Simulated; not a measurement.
Run report: WTe₂, single-point calculation

WTe₂ (9 atoms in the cell), computed with DFT PBEsol+D3(BJ), scalar-relativistic, plane waves, PAW, PAW set soft_1, no spin polarisation.

The structure derives from a Materials Project entry.

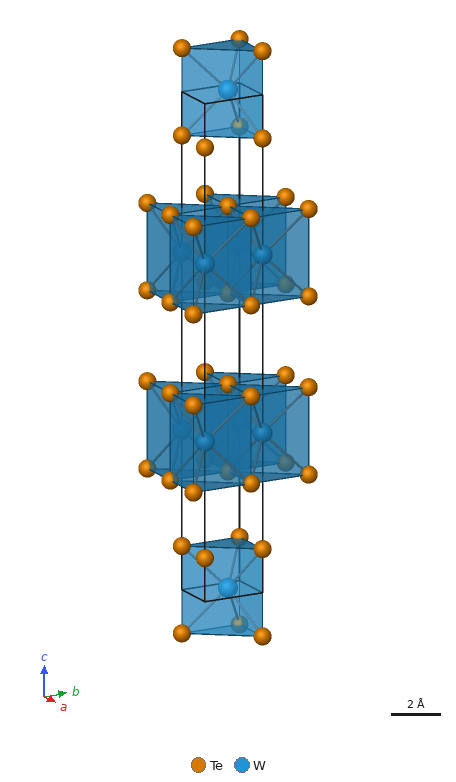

**Figure 1.** The structure as given in the input (polyhedral view of the cell of the calculation, seen slightly off an axis; polyhedra are completed across the faces of the cell). An atom can appear more than once, as a periodic image.

## Input file
```yaml
crystal:
  lattice:
    - [3.436451161, 0.0, 0.0]
    - [-1.7182255805, 2.9760540043, 0.0]
    - [0.0, 0.0, 20.8289584962]
  atoms:
    - { symbol: Te, position: [0.0, 0.0, 0.0876504776] }
    - { symbol: Te, position: [0.3333333333, 0.6666666667, 0.5912952366] }
    - { symbol: Te, position: [0.3333333333, 0.6666666667, 0.2333434633] }
    - { symbol: Te, position: [0.3333333333, 0.6666666667, 0.7666565367] }
    - { symbol: Te, position: [0.3333333333, 0.6666666667, 0.4087047634] }
    - { symbol: Te, position: [0.0, 0.0, 0.9123495224] }
    - { symbol: W, position: [0.0, 0.0, 0.6788963187] }
    - { symbol: W, position: [0.0, 0.0, 0.3211036813] }
    - { symbol: W, position: [0.3333333333, 0.6666666667, 0.0] }
basis:
  ecutwfc: 420
kpoints:
  mp_grid: { grid: [9, 9, 2] }
hamiltonian:
  xc: pbesol
  pseudopotentials: { kind: paw, paw: { folder: soft_1 } }
  dispersion: d3bj
scf:
  occupations: { method: gaussian, width: 0.05 }
output:
  forces: true
  stress: true
  eigenvalues: true
  write_density: true
  write_potential: true
  elf: true
  volumetric_format: npy
```

Machine: 4 threads of Arm Neoverse V1, 24 GiB of memory available, shared host.

Launch command:
```bash
dft run input.yaml --threads 4 --pin off --max-ram 8192MiB --backend cpu --events-out ev --progress --plain --runs-dir out
```

## Output
```
Warning: [file] the record states the generating functional pbe (its physics header spells it `PBE`), which answers neither for hamiltonian.xc's functional nor for the pbesol family's — results may be inconsistent (PPs are generated against a specific XC)
Warning: [file] the record states the generating functional pbe (its physics header spells it `PBE`), which answers neither for hamiltonian.xc's functional nor for the pbesol family's — results may be inconsistent (PPs are generated against a specific XC)
Engine: dft, aarch64-unknown-linux-gnu
Pseudopotentials: kind: paw
Pseudopotential: Te, paw, valence charge 16, recommended cutoff 420 eV (normal), [file]
Pseudopotential: W, paw, valence charge 14, recommended cutoff 420 eV (normal), [file]
Functional definition: PBEsol
  exchange = pbesol_x
  correlation = pbesol_c
Crystal: 9 atoms, lattice volume = 213.019 Å³
Basis set: ecut = 420 eV, 4113 PW (Γ), exchange–correlation on 48×48×288 points (8 copies of the dense FFT grid, shifted against one another)
Bands: 83, of which v1, the nominal top of the filled ones, is band 69 counted from 1 (68 counted from 0)
Symmetry: 12 space group operations
Space group: P-6m2 (ITA 187), of the structure as read, at distance tolerance 6.0e-5 Å
k-points: 24 of 162 (time reversal used)
Non-local potential: Te, projectors of the file, l = 0: 2, l = 1: 2, l = 2: 2, l = 3: 1
Non-local potential: W, projectors of the file, l = 0: 3, l = 1: 2, l = 2: 2, l = 3: 1
PAW form: soft (Blöchl's): semilocal exchange-correlation on the pseudo side does not see the compensation charge
PAW frozen core: Te, regenerated for the run's functional, and the local potential with it (the file was generated under x = pbe(κ = 0.804, μ = 0.2195149727645171), c = pbe(β = 0.06672455060314922))
PAW frozen core: W, regenerated for the run's functional, and the local potential with it (the file was generated under x = pbe(κ = 0.804, μ = 0.2195149727645171), c = pbe(β = 0.06672455060314922))
PAW one-centre angular grid: Te, 590 points (default); XC on 64 Gauss nodes
PAW one-centre angular grid: W, 590 points (default); XC on 64 Gauss nodes
Initial density: superposition of atomic densities (chi_scale 0.1, normalization cell, long waves kept (reshape's long-wave potential 0.06 eV rms))
Initial wavefunctions: pseudopotential atomic-orbital guess
Functional: x = pbesol(κ = 0.804, μ = 0.12345679012345678), c = pbesol(β = 0.046)
SCF iter   1: F=—  HF=-72188.727007 eV  |F-HF|=—  |Δ(HF+E_count)|=         —  Δρ=3.36e-2  dr2=2.71e0  ethr=3.10e-3  ⟨swp⟩=7.0  Hψ=7676  notcnv=0  defer=1
preconditioner: auto → Resta (q_TF=auto, 2.538 Å⁻¹)  ε∞=6.4  [insulator: Δε(μ)=0.766 eV  Ē_g=8.033 eV  σ=0.050 eV  W_gap=1.00  n_scr=70 (ndim 8)  ℏωp=18.7 eV  f_vac=0.025  D(μ)=0.00/eV (n_scr^D=0)  ε∞_Penn≈6.4]
SCF iter   2: F=—  HF=-72188.142435 eV  |F-HF|=—  |Δ(HF+E_count)|=   5.85e-1  Δρ=1.63e-2  dr2=9.07e-1  ethr=1.96e-3  ⟨swp⟩=2.0  Hψ=2675  notcnv=0  defer=147
SCF iter   3: F=—  HF=-72187.938931 eV  |F-HF|=—  |Δ(HF+E_count)|=   2.04e-1  Δρ=7.55e-3  dr2=1.38e-1  ethr=6.57e-4  ⟨swp⟩=2.4  Hψ=2559  notcnv=0  defer=147
SCF iter   4: F=—  HF=-72187.901687 eV  |F-HF|=—  |Δ(HF+E_count)|=   3.72e-2  Δρ=1.16e-3  dr2=4.86e-3  ethr=9.98e-5  ⟨swp⟩=2.0  Hψ=3606  notcnv=0  defer=147
SCF iter   5: F=—  HF=-72187.902164 eV  |F-HF|=—  |Δ(HF+E_count)|=   4.77e-4  Δρ=3.84e-4  dr2=7.49e-4  ethr=3.52e-6  ⟨swp⟩=2.0  Hψ=2296  notcnv=0  defer=147
SCF iter   6: F=—  HF=-72187.902416 eV  |F-HF|=—  |Δ(HF+E_count)|=   2.52e-4  Δρ=3.36e-4  dr2=1.12e-3  ethr=5.43e-7  ⟨swp⟩=2.0  Hψ=2461  notcnv=0  defer=147
SCF iter   7: F=—  HF=-72187.902352 eV  |F-HF|=—  |Δ(HF+E_count)|=   6.40e-5  Δρ=9.37e-5  dr2=4.90e-5  ethr=5.43e-7  ⟨swp⟩=2.0  Hψ=2280  notcnv=0  defer=147
SCF iter   8: F=—  HF=-72187.902346 eV  |F-HF|=—  |Δ(HF+E_count)|=   5.90e-6  Δρ=4.09e-5  dr2=2.20e-5  ethr=3.55e-8  ⟨swp⟩=2.0  Hψ=2468  notcnv=0  defer=147
SCF iter   9: F=—  HF=-72187.902349 eV  |F-HF|=—  |Δ(HF+E_count)|=   2.82e-6  Δρ=1.78e-5  dr2=3.12e-6  ethr=1.59e-8  ⟨swp⟩=2.0  Hψ=2284  notcnv=0  defer=147
SCF iter  10: F=—  HF=-72187.902350 eV  |F-HF|=—  |Δ(HF+E_count)|=   4.19e-7  Δρ=5.91e-6  dr2=1.53e-7  ethr=2.26e-9  ⟨swp⟩=2.0  Hψ=2285  notcnv=0  defer=147
SCF iter  11: F=-72187.902350 eV  HF=-72187.902350 eV  |F-HF|=3.25e-8  |Δ(HF+E_count)|=   8.73e-8  Δρ=2.54e-6  dr2=4.51e-8  ethr=7.25e-11  ⟨swp⟩=16.4  Hψ=13923  notcnv=0
SCF 1 converged in 11 iterations: F = -72187.902350 eV  dr2 = 4.51e-8
  greatest PAW one-centre occupation: 0.999 electrons in one spin orbital (limit 2), on the W atom at site 6 (counted from 0), in its partial waves of l = 0
```

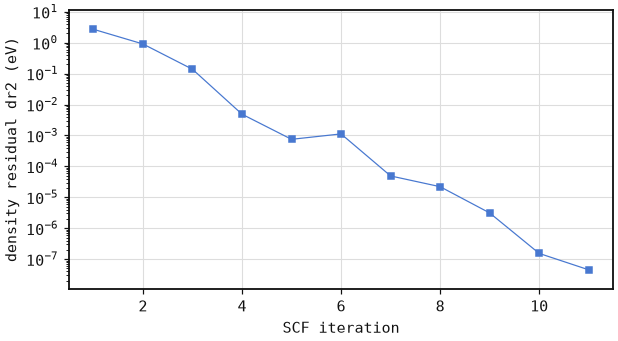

**Figure 2.** Convergence of the self-consistent field: density residual dr2 against the SCF iteration. The residual falls almost steadily, with no more than small rises.

```
SCF converged after 11 iterations
Free energy (F): -72187.902350 eV
Harris-Foulkes:  -72187.902350 eV  (|F-HF|=3.25e-8)
Internal energy: -72187.902350 eV  (E = F + TS)
E sigma→0 (E₀):  -72187.902350 eV
Fermi energy:    14.155426 eV
--- Per-component energies (eV) ---
  E_band       = -1698.386067
  E_kinetic    = 2318.272878
  E_local      = -12617.633809  (includes V_loc(G=0)·N_el)
  E_nonlocal   = 347.855188
  E_hartree    = 6223.230689
  E_xc         = -1532.843606
  E_vxc        = -1313.121983  (∫ρ·V_xc dr)
  E_paw        = -52921.296534  (= ΣΔE_a)
  E_vpaw       = -2880.221366  (= ΣTr[D̂ρ^β])
  E_aug_tail   = 0.000962  (compensation charges beyond the density's cutoff)
  E_ewald      = -14003.377723
  E_disp       = -5.024837  (pairwise vdW)
  E_core_change = 2.914441  (= ΣΔE_core)
  E_smearing   = -0.000000  (= −TS)
  E_closure    = -0.000000  (closes the sum)
  Σ components = -72187.902350   (vs F -72187.902350, Δ=0.00e0)
--- Forces (eV/Å), atoms counted from 1 ---
  atom   1  Te     0.00000000     0.00000000    -0.00004629
  atom   2  Te    -0.00000000    -0.00000000    -0.00017925
  atom   3  Te     0.00000000    -0.00000000     0.00027343
  atom   4  Te     0.00000000    -0.00000000    -0.00027343
  atom   5  Te     0.00000000    -0.00000000     0.00017925
  atom   6  Te     0.00000000     0.00000000     0.00004629
  atom   7  W     -0.00000000     0.00000000    -0.00016380
  atom   8  W      0.00000000     0.00000000     0.00016380
  atom   9  W      0.00000000    -0.00000000     0.00000000
  max |Σ_I F_I| component: 5.44e-17 eV/Å
--- Stress (GPa, compression-positive) ---
       -0.000052       0.000000       0.000000
        0.000000      -0.000052       0.000000
        0.000000       0.000000       0.000883
  P = ⅓ Tr σ = 0.0003 GPa (0.003 kbar)
--- Band table (eV; the first three rows and the last of 24) ---
  k-point 0: bands = ["-60.1233", "-60.1233", "-60.1219", "-24.4149", "-24.4149", "-24.4084", "-24.3223", "-24.3223", "-24.3189", "-24.3189", "-24.3189", "-24.3189", "-22.9985", "-22.9985", "-22.9842", "-22.9842", "-22.9841", "-22.9841", "-22.9841", "-22.9841", "-22.9537", "-22.9537", "-22.9537", "-22.9537", "-22.9437", "-22.9437", "-22.9418", "-22.9335", "-22.9289", "-22.9286", "-22.9277", "-22.9277", "-22.9262", "-22.9262", "-22.9238", "-22.9238", "-22.8925", "-22.8898", "-22.8898", "-22.8891", "-22.8891", "-22.8891", "-0.1305", "0.0872", "0.2407", "1.0199", "1.2580", "1.6240", "6.7963", "7.6391", "8.0125", "10.4863", "10.8355", "11.8642", "11.8642", "11.8890", "11.8890", "11.8890", "11.8890", "12.3568", "12.8247", "12.8247", "12.8513", "12.8513", "12.8826", "12.8826", "12.9372", "13.7122", "13.7877", "16.8842", "16.8842", "16.9175", "16.9175", "17.1104", "17.1104", "17.1151", "17.1151", "17.3978", "17.3978", "17.4483", "17.4483", "18.9469", "19.7002"]
  k-point 1: bands = ["-60.1233", "-60.1233", "-60.1219", "-24.4149", "-24.4149", "-24.4084", "-24.3223", "-24.3223", "-24.3189", "-24.3189", "-24.3189", "-24.3189", "-22.9985", "-22.9985", "-22.9842", "-22.9842", "-22.9841", "-22.9841", "-22.9841", "-22.9841", "-22.9538", "-22.9538", "-22.9536", "-22.9536", "-22.9437", "-22.9437", "-22.9418", "-22.9335", "-22.9288", "-22.9286", "-22.9277", "-22.9277", "-22.9263", "-22.9263", "-22.9238", "-22.9238", "-22.8925", "-22.8898", "-22.8898", "-22.8891", "-22.8891", "-22.8891", "-0.1155", "0.0324", "0.3021", "0.9304", "1.3830", "1.5662", "6.9241", "7.2762", "8.3628", "9.9973", "11.5912", "11.8524", "11.8656", "11.8656", "11.8822", "11.8822", "11.8944", "11.8944", "12.8203", "12.8203", "12.8620", "12.8620", "12.8763", "12.8763", "13.0651", "13.7003", "13.7911", "16.8783", "16.8783", "16.9410", "16.9410", "17.0232", "17.0232", "17.2443", "17.2443", "17.3003", "17.3003", "17.4862", "17.4862", "19.1121", "19.4180"]
  k-point 2: bands = ["-60.1227", "-60.1227", "-60.1213", "-24.4179", "-24.4179", "-24.4115", "-24.3372", "-24.3339", "-24.3339", "-24.3268", "-24.3234", "-24.3234", "-22.9954", "-22.9953", "-22.9859", "-22.9827", "-22.9826", "-22.9822", "-22.9811", "-22.9811", "-22.9532", "-22.9532", "-22.9515", "-22.9514", "-22.9440", "-22.9412", "-22.9404", "-22.9317", "-22.9297", "-22.9279", "-22.9272", "-22.9259", "-22.9253", "-22.9244", "-22.9241", "-22.9225", "-22.8925", "-22.8910", "-22.8887", "-22.8885", "-22.8881", "-22.8858", "0.0697", "0.2855", "0.4399", "1.1674", "1.3970", "1.7487", "7.0251", "7.8495", "8.2197", "10.4214", "10.7708", "11.3583", "11.4033", "11.4097", "12.0229", "12.0493", "12.0566", "12.0631", "12.4299", "12.5421", "12.5769", "12.6132", "12.6177", "12.6739", "13.2291", "13.5722", "13.6509", "16.2067", "16.3644", "16.4035", "16.5105", "16.5246", "16.6027", "16.6266", "16.8022", "16.9841", "17.2069", "17.2823", "17.3799", "19.4635", "20.3956"]
  k-point 23: bands = ["-60.1174", "-60.1174", "-60.1160", "-24.4426", "-24.4426", "-24.4374", "-24.4247", "-24.4211", "-24.4211", "-24.4078", "-24.4047", "-24.4047", "-22.9840", "-22.9823", "-22.9792", "-22.9719", "-22.9719", "-22.9680", "-22.9679", "-22.9678", "-22.9522", "-22.9515", "-22.9444", "-22.9442", "-22.9440", "-22.9439", "-22.9312", "-22.9303", "-22.9242", "-22.9239", "-22.9154", "-22.9145", "-22.9108", "-22.9076", "-22.9066", "-22.8968", "-22.8799", "-22.8791", "-22.8715", "-22.8689", "-22.8683", "-22.8679", "2.9799", "2.9854", "3.0324", "3.1159", "3.1218", "3.2291", "8.1865", "8.2358", "8.2629", "8.3042", "8.4747", "8.6000", "9.0674", "9.2193", "9.4232", "9.5193", "9.7289", "9.8423", "10.3124", "10.4793", "10.7237", "11.5238", "11.5975", "11.7943", "13.3496", "13.4668", "13.7567", "14.7957", "14.9918", "14.9945", "14.9972", "15.6295", "15.9250", "16.4396", "16.4882", "16.5764", "17.1998", "18.0514", "18.2146", "18.3848", "18.5529"]
```

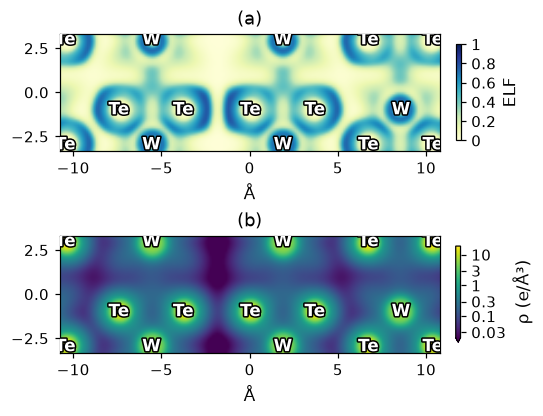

**Figure 3.** (a) electron localisation function; (b) valence pseudo-density on the (110) plane of the conventional cell. Atoms in the plane: Te and W. Te–W (2.70 Å): ρ at the midpoint is about 0.49 e/Å³; the ELF is about 0.60 at the midpoint. Away from the nuclei the density in this plane falls to 0.01 e/Å³ at its lowest. The strong features right at W lie inside the PAW spheres (semicore, d or f shells) and say nothing about bonding. Core electrons are frozen (PAW), so the fields are smoothed inside the atomic spheres.

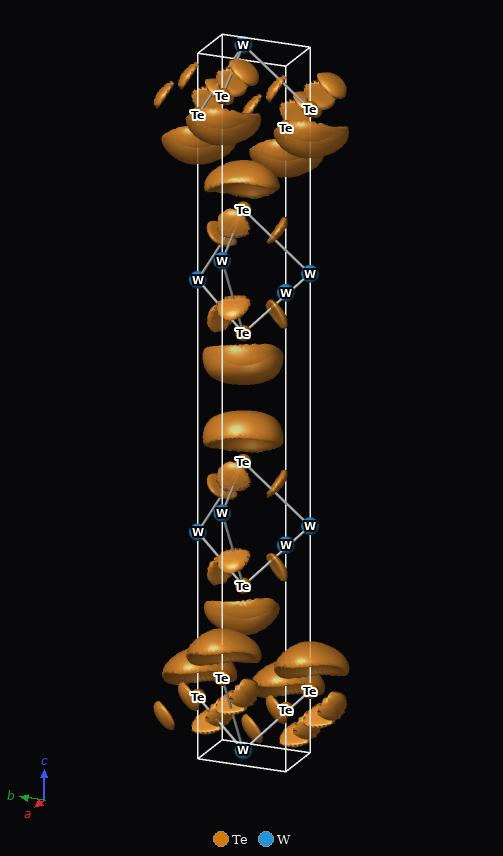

**Figure 4.** Isosurface of the electron localisation function at 0.6 (orange), seen at an oblique angle. Core shells and regions of very low density are left out. Sticks mark near contacts. The outline is the cell set on symmetry axes. Values along the shortest contacts: Te–W (2.70 Å): the ELF is about 0.60 at the midpoint.

## Summary

| quantity | value |
| --- | --- |
| outcome | converged |
| space group (tolerance 0.01 Å) | P-6m2 (187) |
| electrons treated | 138 |
| free energy | −72187.9023 eV |
| Fermi energy | 14.155 eV |
| gap on the k-point mesh | 0.73 eV |
| pressure | 0.00 GPa |
| largest force (length of the vector) | under 0.001 eV/Å |
| wall time | 17 s (CPU time 66 s) |
| peak memory | 0.84 GiB |

## Notes

Warnings of the run: the PAW datasets were made with another functional. Spin–orbit coupling is left out, which matters for W.
